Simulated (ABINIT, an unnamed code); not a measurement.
# CsH (Fm-3m): Bethe-Salpeter spectra with ABINIT, part 3 of 3

Aim: the absorption spectrum of CsH (Fm-3m) with electron-hole interaction, and what each part of the kernel does.

ABINIT 10.8.3.22 (patched build) and the unnamed code; LDA and many-body steps on it, plane waves. Known limits of the many-body steps: not at the basis limit; no spin-orbit coupling; bindings not settled in the k mesh.

So far. Step 9 (Dielectric constant by perturbation theory): The field response gives a mean ε∞ of 3.28, which the model screening below takes as its input. Step 11 (Empty states on the mesh, 4×4×4 mesh, 19 bands): On this mesh the gap is 2.112 eV.

The database entry behind the starting cell differs from later determinations by our own check (0.1 to 0.3 % short, probably kX units), so it need not match the best structure at ambient conditions.

### 12. Shifted k mesh (4×4×4)

This step: Bethe-Salpeter equation on LDA with a scissors shift, plane waves, norm-conserving pseudopotentials.

The input, run.abi:

```
acell 3*1.0 Angstrom
rprim 
  -0.000000000000 3.188000000000 3.188000000000
  3.188000000000 -0.000000000000 3.188000000000
  3.188000000000 3.188000000000 -0.000000000000
ntypat 2
znucl 55 1
natom 2
typat 1 2
xred 
  0.000000000000 0.000000000000 0.000000000000
  0.500000000000 0.500000000000 0.500000000000
pp_dirpath "pseudos"
pseudos "Cs.upf, H.upf"
ecut 31
ngkpt 4 4 4
nshiftk 1
shiftk 0.11 0.21 0.31
kptopt 3
chksymbreak 0
istwfk *1
occopt 1
irdwfk 1
optdriver 99
bs_calctype 1
mbpt_sciss 2.027 eV
bs_loband 4
nband 11
bs_exchange_term 1
bs_coulomb_term 21
bs_coupling 0
bs_algorithm 2
bs_freq_mesh 0 10 0.1 eV
zcut 0.15 eV
ecuteps 3
ecutwfn 15.5
inclvkb 2
mdf_epsinf 3.28
irdden 1
bs_haydock_niter 300
bs_haydock_tol -0.02 0
indata_prefix "in"
outdata_prefix "out"
tmpdata_prefix "tmp"
```

The run is started by

```bash
$ abinit run.abi > log
```

Numbers of over 12 decimals in the logs are rounded to 6 here.

The log of the run:

```text
.Version 10.8.3.22 of ABINIT. v10.8.2 released Aug 2026.

 Symmetries : space group Fm -3 m (#225); Bravais cF (face-center cubic)
[... echo of the input left out ...]
== DATASET  1 ==================================================================
-   mpi_nproc: 1, omp_nthreads: -1 (-1 if OMP is not activated)

--- !DatasetInfo
iteration_state: {dtset: 1, }
dimensions: {natom: 2, nkpt: 64, mband: 11, nsppol: 1, nspinor: 1, nspden: 1, mpw: 1296, }
cutoff_energies: {ecut:  15.5, pawecutdg:  -1.0, }
[...]
0.1000   3.0660   0.0042   2.4433   0.0010   2.7921   0.0021
   0.2000   3.0702   0.0085   2.4442   0.0019   2.7942   0.0042
[...]
0.8000   3.1619   0.0409   2.4640   0.0081   2.8374   0.0180
   0.9000   3.1911   0.0487   2.4698   0.0092   2.8502   0.0207

== END DATASET(S) ==============================================================
================================================================================

 -outvars: echo values of variables after computation  --------
           etotal      0.0000000000E+00
            nband          11
             nkpt          64
          spgroup         225
 [... the other variables as echoed above ...]

 Calculation completed.
```

Hardware: 1 MPI rank of Arm Neoverse V2, shared host.

Numbers from this step:

- direct gap of the transition levels: 4.139 eV
- transitions in the window: 768
- Coulomb term of one mesh cell: 0.7762 eV

The ε₂ has structure finer than the step of the table below, so its rows give means over 0.5 eV, whole bins alone (the curve runs from 0 to 10 eV). Peaks (eV: height): BSE 3.40: 3.76, 4.40: 4.42, 5.90: 4.66, 6.80: 4.09; no electron-hole interaction 4.20: 2.11, 5.40: 2.88, 6.80: 3.53, 7.80: 4.23, 9.30: 1.66; Kohn-Sham, no shift 2.10: 2.11, 3.30: 2.87, 4.70: 3.62, 5.80: 4.25, 7.20: 1.63.

Mean over the three Cartesian directions of q; broadening 0.15 eV; transition window only. Limits: finite bands, cutoff and mesh; no spin-orbit coupling; exciton not shown settled in the k mesh. ε₂ against photon energy; means over each step:

| photon energy (eV) | BSE | no electron-hole interaction | Kohn-Sham, no shift |
| --- | --- | --- | --- |
| 0.5 | 0.0108 | 0.00494 | 0.0230 |
| 1.0 | 0.0237 | 0.0104 | 0.0598 |
| 1.5 | 0.0423 | 0.0171 | 0.180 |
| 2.0 | 0.0761 | 0.0265 | 1.24 |
| 2.5 | 0.165 | 0.0415 | 0.678 |
| 3.0 | 0.809 | 0.0721 | 1.25 |
| 3.5 | 2.28 | 0.178 | 2.64 |
| 4.0 | 1.26 | 1.18 | 1.23 |
| 4.5 | 3.39 | 0.747 | 2.12 |
| 5.0 | 1.75 | 1.15 | 2.67 |
| 5.5 | 1.74 | 2.67 | 2.75 |
| 6.0 | 3.46 | 1.30 | 2.96 |
| 6.5 | 2.31 | 2.00 | 1.34 |
| 7.0 | 2.89 | 2.76 | 1.52 |
| 7.5 | 0.954 | 2.64 | 1.10 |
| 8.0 | 0.914 | 3.09 | 0.784 |
| 8.5 | 1.07 | 1.36 | 0.872 |
| 9.0 | 0.585 | 1.50 | 0.784 |
| 9.5 | 0.638 | 1.16 | 0.438 |

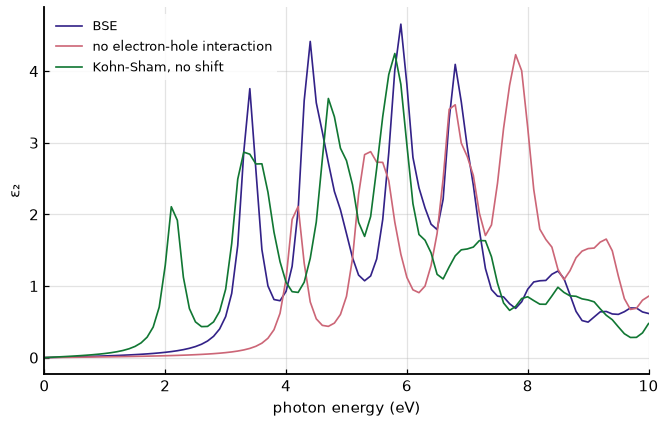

ε₂, plotted against photon energy.

### 13. Empty states on the mesh, 6×6×6 mesh, 19 bands

This step: DFT, LDA, plane waves, norm-conserving pseudopotentials.

The input, run.abi:

```
acell 3*1.0 Angstrom
rprim 
  -0.000000000000 3.188000000000 3.188000000000
  3.188000000000 -0.000000000000 3.188000000000
  3.188000000000 3.188000000000 -0.000000000000
ntypat 2
znucl 55 1
natom 2
typat 1 2
xred 
  0.000000000000 0.000000000000 0.000000000000
  0.500000000000 0.500000000000 0.500000000000
pp_dirpath "pseudos"
pseudos "Cs.upf, H.upf"
ecut 31
ngkpt 6 6 6
nshiftk 1
shiftk 0.11 0.21 0.31
kptopt 3
chksymbreak 0
iscf -2
irdden 1
istwfk *1
nband 19
nbdbuf 4
tolwfr 1e-09
nstep 60
prtvol 0
indata_prefix "in"
outdata_prefix "out"
tmpdata_prefix "tmp"
```

The run is started by

```bash
$ abinit run.abi > log
```

The log of the run:

```text
.Version 10.8.3.22 of ABINIT. v10.8.2 released Aug 2026.

 Symmetries : space group Fm -3 m (#225); Bravais cF (face-center cubic)
[... echo of the input left out ...]
== DATASET  1 ==================================================================
-   mpi_nproc: 1, omp_nthreads: -1 (-1 if OMP is not activated)

--- !DatasetInfo
iteration_state: {dtset: 1, }
dimensions: {natom: 2, nkpt: 216, mband: 19, nsppol: 1, nspinor: 1, nspden: 1, mpw: 3637, }
cutoff_energies: {ecut:  31.0, pawecutdg:  -1.0, }
[...]
-0.72631   -0.22639   -0.22590   -0.22580   -0.00295    0.24618    0.24918    0.24925
   0.27037    0.31129    0.31524    0.36199    0.39859    0.40045    0.40544    0.59183
   0.59260    0.59354    0.65962
 prteigrs : prtvol=0 or 1, do not print more k-points.

== END DATASET(S) ==============================================================
================================================================================

 -outvars: echo values of variables after computation  --------
            nband          19
             nkpt         216
          spgroup         225
 [... the other variables as echoed above ...]

 Calculation completed.
```

Hardware: 1 MPI rank.

Numbers from this step:

```
gap                                                           : 2.027 eV
k of the valence top                                          : -0.4817, 0.035, 0.0517
k of the conduction bottom                                    : -0.4817, 0.035, 0.0517
least direct gap                                              : 2.027 eV
k points computed                                             : 216
lowest point of the top converged band, above the valence top : 9.311 eV
```

On this mesh the gap is 2.027 eV.

### 14. Denser, shifted k mesh (6×6×6)

This step: Bethe-Salpeter equation on LDA with a scissors shift, plane waves, norm-conserving pseudopotentials.

Edit run.abi of step 13 so:

```diff
@@ -20,10 +20,23 @@
 chksymbreak 0
-iscf -2
+istwfk *1
+occopt 1
+irdwfk 1
+optdriver 99
+bs_calctype 1
+mbpt_sciss 2.027 eV
+bs_loband 4
+nband 11
+bs_exchange_term 1
+bs_coulomb_term 21
+bs_coupling 0
+bs_algorithm 2
+bs_freq_mesh 0 10 0.1 eV
+zcut 0.15 eV
+ecuteps 3
+ecutwfn 15.5
+inclvkb 2
+mdf_epsinf 3.28
 irdden 1
-istwfk *1
-nband 19
-nbdbuf 4
-tolwfr 1e-09
-nstep 60
-prtvol 0
+bs_haydock_niter 300
+bs_haydock_tol -0.02 0
 indata_prefix "in"
```

The run is started by

```bash
$ abinit run.abi > log
```

The log of the run:

```text
.Version 10.8.3.22 of ABINIT. v10.8.2 released Aug 2026.

 Symmetries : space group Fm -3 m (#225); Bravais cF (face-center cubic)
[... echo of the input left out ...]
== DATASET  1 ==================================================================
-   mpi_nproc: 1, omp_nthreads: -1 (-1 if OMP is not activated)

--- !DatasetInfo
iteration_state: {dtset: 1, }
dimensions: {natom: 2, nkpt: 216, mband: 11, nsppol: 1, nspinor: 1, nspden: 1, mpw: 1295, }
cutoff_energies: {ecut:  15.5, pawecutdg:  -1.0, }
[...]
0.1000   3.0085   0.0037   2.4179   0.0009   2.7534   0.0019
   0.2000   3.0121   0.0074   2.4188   0.0018   2.7554   0.0039
[...]
0.8000   3.0905   0.0343   2.4374   0.0076   2.7949   0.0164
   0.9000   3.1150   0.0406   2.4428   0.0086   2.8066   0.0188

== END DATASET(S) ==============================================================
================================================================================

 -outvars: echo values of variables after computation  --------
           etotal      0.0000000000E+00
            nband          11
             nkpt         216
          spgroup         225
 [... the other variables as echoed above ...]

 Calculation completed.
```

Numbers from this step:

| Item | Value |
| --- | --- |
| direct gap of the transition levels | 4.054 eV |
| transitions in the window | 2592 |
| Coulomb term of one mesh cell | 0.5174 eV |

The ε₂ has structure finer than the step of the table below, so its rows give means over 1 eV, whole bins alone (the curve runs from 0 to 10 eV). Peaks (eV: height): BSE 3.5: 2.78, 4.0: 3.56, 5.9: 3.71, 6.6: 2.78; no electron-hole interaction 5.1: 2.07, 6.7: 2.90, 7.4: 2.81, 8.0: 3.19; Kohn-Sham, no shift 3.1: 2.06, 4.7: 2.89, 5.4: 2.82, 6.0: 3.18.

Mean over the three Cartesian directions of q; broadening 0.15 eV; transition window only. Limits: finite bands, cutoff and mesh; no spin-orbit coupling; exciton not shown settled in the k mesh. Table of ε₂ by photon energy; means over each step:

```csv
photon energy (eV),BSE,no electron-hole interaction,"Kohn-Sham, no shift"
1,0.0221,0.00988,0.0543
2,0.0685,0.0248,0.523
3,0.657,0.0660,1.70
4,2.50,0.510,1.75
5,1.93,1.69,2.62
6,2.79,1.74,2.43
7,2.23,2.61,1.40
8,0.996,2.47,0.963
9,0.761,1.41,0.682
```

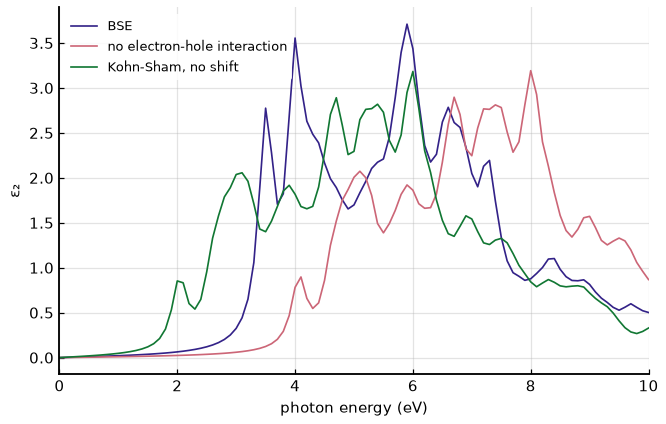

ε₂ against photon energy.

### 15. Window without empty bands

Edit run.abi of step 14 so:

```diff
@@ -15,6 +15,6 @@
 ecut 31
-ngkpt 6 6 6
+ngkpt 4 4 4
 nshiftk 1
-shiftk 0.11 0.21 0.31
-kptopt 3
+shiftk 0 0 0
+kptopt 1
 chksymbreak 0
@@ -27,16 +27,13 @@
 bs_loband 4
-nband 11
+nband 5
 bs_exchange_term 1
-bs_coulomb_term 21
+bs_coulomb_term 11
 bs_coupling 0
-bs_algorithm 2
-bs_freq_mesh 0 10 0.1 eV
+bs_algorithm 1
+bs_freq_mesh 0 7 0.05 eV
 zcut 0.15 eV
-ecuteps 3
+ecuteps 3.6
 ecutwfn 15.5
 inclvkb 2
-mdf_epsinf 3.28
-irdden 1
-bs_haydock_niter 300
-bs_haydock_tol -0.02 0
+irdscr 1
 indata_prefix "in"
```

The run is started by

```bash
$ abinit run.abi > log
```

The log of the run:

```text
.Version 10.8.3.22 of ABINIT. v10.8.2 released Aug 2026.

 Symmetries : space group Fm -3 m (#225); Bravais cF (face-center cubic)
================================================================================
 Values of the parameters that define the memory need of the present run
     intxc =       0    ionmov =       0      iscf =       7    lmnmax =       8
     lnmax =       8     mgfft =      32  mpssoang =       4    mqgrid =    3001
     natom =       2  nloc_mem =       1    nspden =       1   nspinor =       1
    nsppol =       1      nsym =      48    n1xccc =    2501    ntypat =       2
    occopt =       1   xclevel =       1
-    mband =           5        mffmem =           1         mkmem =           8
       mpw =        1287          nfft =       32768          nkpt =           8
================================================================================
  Rough estimation (10% accuracy) of disk space for files :
================================================================================

--------------------------------------------------------------------------------
------------- Echo of variables that govern the present computation ------------
--------------------------------------------------------------------------------
 -outvars: echo values of preprocessed input variables --------
            acell      1.8897261259E+00  1.8897261259E+00  1.8897261259E+00 Bohr

     bs_algorithm           1
     bs_freq_mesh      0.00000000E+00  2.57245255E-01  1.83746611E-03 Hartree
        bs_loband           4
      chksymbreak           0
             ecut      1.55000000E+01 Hartree
          ecuteps      3.60000000E+00 Hartree
          ecutwfn      1.55000000E+01 Hartree
-          fftalg         112
           irdscr           1
[...]
--- Pseudopotential description ------------------------------------------------
- Cs Generated using ONCVPSP code by D. R. Hamann
- 55.00000   9.00000  201201                  znucl, zion, pspdat
12 -1012 3 -1 2328                            pspcod,pspxc,lmax,lloc,mmax
     nproj     2     2     2     2
  pspatm : epsatm=   21.68725381
         --- l  ekb(1:nproj) -->
[...]
3   -7.986022   -1.958771
 pspatm: atomic psp has been read  and splines computed

- H Generated using ONCVPSP code by D. R. Hamann
-  1.00000   1.00000  180309                  znucl, zion, pspdat
12 -1012 1 -1 1180                            pspcod,pspxc,lmax,lloc,mmax
     nproj     2     1     0     0
  pspatm : epsatm=    0.35439867
         --- l  ekb(1:nproj) -->
             0   -1.665338   -0.519510
             1   -0.275071
 pspatm: atomic psp has been read  and splines computed

   2.20416525E+02                                ecore*ucvol(ha*bohr**3)
--------------------------------------------------------------------------------

 ==== K-mesh for the wavefunctions ====
 Number of points in the irreducible wedge :     8
 Reduced coordinates and weights :

     1)     0.00000000E+00  0.00000000E+00  0.00000000E+00       0.01563
     2)     2.50000000E-01  0.00000000E+00  0.00000000E+00       0.12500
     3)     5.00000000E-01  0.00000000E+00  0.00000000E+00       0.06250
[...]
Together with 48 symmetry operations and time-reversal symmetry
 yields    64 points in the full Brillouin Zone.

 ==== Q-mesh for the screening function ====
 Number of points in the irreducible wedge :     8
 Reduced coordinates and weights :

[...]
7)     5.00000000E-01  5.00000000E-01  0.00000000E+00       0.04688
     8)    -2.50000000E-01  5.00000000E-01  2.50000000E-01       0.09375

 Together with 48 symmetry operations and time-reversal symmetry
 yields    64 points in the full Brillouin Zone.

--- !ERROR
message: |
    BSp%nbnds cannot be smaller than homo
    while BSp%nbnds = 5 and Dtset%nelect =    10.00

--- from the log ---
BSp%nbnds cannot be smaller than homo
    while BSp%nbnds = 5 and Dtset%nelect =    10.00
```

Hardware: 1 MPI rank.

The run stopped with an error.

The program's words: BSp%nbnds cannot be smaller than homo while BSp%nbnds = 5 and Dtset%nelect =    10.00

The fault put into this input: window without empty bands.

### 16. The runs together

```csv
run,mesh,transitions,broadening (eV),direct gap (eV),lowest state (eV),binding (eV),mesh cell's term (eV),tallest peak (eV),height
excitons,4×4×4,768,0.15,3.983,3.190,0.793,0.785,4.50,4.92
triplet (no exchange term),4×4×4,384,0.15,3.983,3.151,0.832,0.785,-,-
beyond Tamm-Dancoff,4×4×4,384,0.15,3.983,3.190,0.793,0.785,4.55,4.92
RPA with local fields (no direct term),4×4×4,768,0.15,3.983,-,-,-,7.80,4.48
model screening,4×4×4,768,0.15,3.983,-,-,0.776,4.60,5.25
shifted k mesh (4×4×4),4×4×4,768,0.15,4.139,-,-,0.776,5.90,4.66
"denser, shifted k mesh (6×6×6)",6×6×6,2592,0.15,4.054,-,-,0.517,5.90,3.71
```

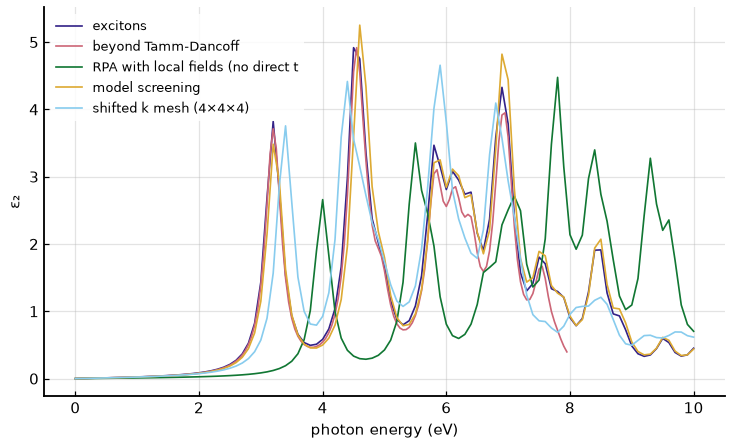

The spectra of the runs.

### 17. Summary of results

```yaml
excitons: lowest state 3.190 eV (not settled in the k mesh)
triplet_no_exchange_term: lowest state 3.151 eV (not settled in the k mesh)
beyond_tamm_dancoff: lowest state 3.190 eV (not settled in the k mesh)
rpa_with_local_fields_no_direct_term: tallest peak 7.8 eV
model_screening: tallest peak 4.6 eV
shifted_k_mesh_4x4x4: tallest peak 5.9 eV
denser_shifted_k_mesh_6x6x6: tallest peak 5.9 eV
```

In words: On the 4×4×4 mesh the lowest exciton lies at 3.190 eV, 0.793 eV below the direct gap; one cell of the mesh carries a screened Coulomb term of 0.79 eV, so this binding is not shown settled. Triplet (no exchange term), against «excitons (4×4×4)»: the lowest state moves by −0.039 eV (keys changed: nband, bs_exchange_term and bs_freq_mesh). Triplets are dark. Beyond Tamm-Dancoff, against «excitons (4×4×4)»: the lowest state stays within 0.01 eV (keys changed: nband, bs_coupling and bs_freq_mesh). RPA with local fields (no direct term), against «excitons (4×4×4)»: the tallest peak goes from 4.50 eV to 7.80 eV (keys changed: bs_coulomb_term, bs_algorithm, bs_haydock_niter and bs_haydock_tol). Model screening, against «excitons (4×4×4)»: the tallest peak goes from 4.50 eV to 4.60 eV (keys changed: bs_coulomb_term, bs_algorithm, irdscr, mdf_epsinf, irdden, bs_haydock_niter and bs_haydock_tol). Shifted k mesh (4×4×4), against «model screening (4×4×4)»: the tallest peak goes from 4.60 eV to 5.90 eV (keys changed: shiftk, kptopt and ecuteps). Denser, shifted k mesh (6×6×6), against «shifted k mesh (4×4×4)»: the tallest peak stays (keys changed: ngkpt). For «beyond Tamm-Dancoff» the program prints the energy to 0.01 eV alone, so further digits and smaller shifts mean nothing. A rigid shift treats all transitions alike. In the G0W0 table the openings from the upper filled bands to the empty bands at the same k run from +2.03 to +2.78 eV (median +2.74), where the shift is +2.03 eV, so peaks stand off by such differences. Lines within a few meV of each other can be one level split by numerical noise, or distinct levels. Screening is static and electronic alone, and only transitions inside the band window count. The many-body steps are scalar-relativistic: spin-orbit coupling is not in them.

[Paths, hosts, dates, memory and timing lines, banners, echoed tables and standing remarks are left out of the program output.]

[Logs are printed without paths, hosts, clocks, repeated set-up lines and the standing remarks that a program may print on its own settings, such as how far it seeks lower states.]

[Runs of the session that timed out or met a known fault of the program may be left out.]

[Hosts, paths, dates, database ids (printed as entryN), source tags and the programs' standing remarks are cut or masked in the printed files.]

[G0W0 gaps are taken among the corrected bands and points alone; a level outside them can change the order at an edge.]

[Where the unnamed code stands beside ABINIT at settings called matched, ABINIT's density can come from a denser mesh and the files from another edition; pairs whose starting gaps differed by over 0.03 eV were left out, so agreement reads better than it is.]
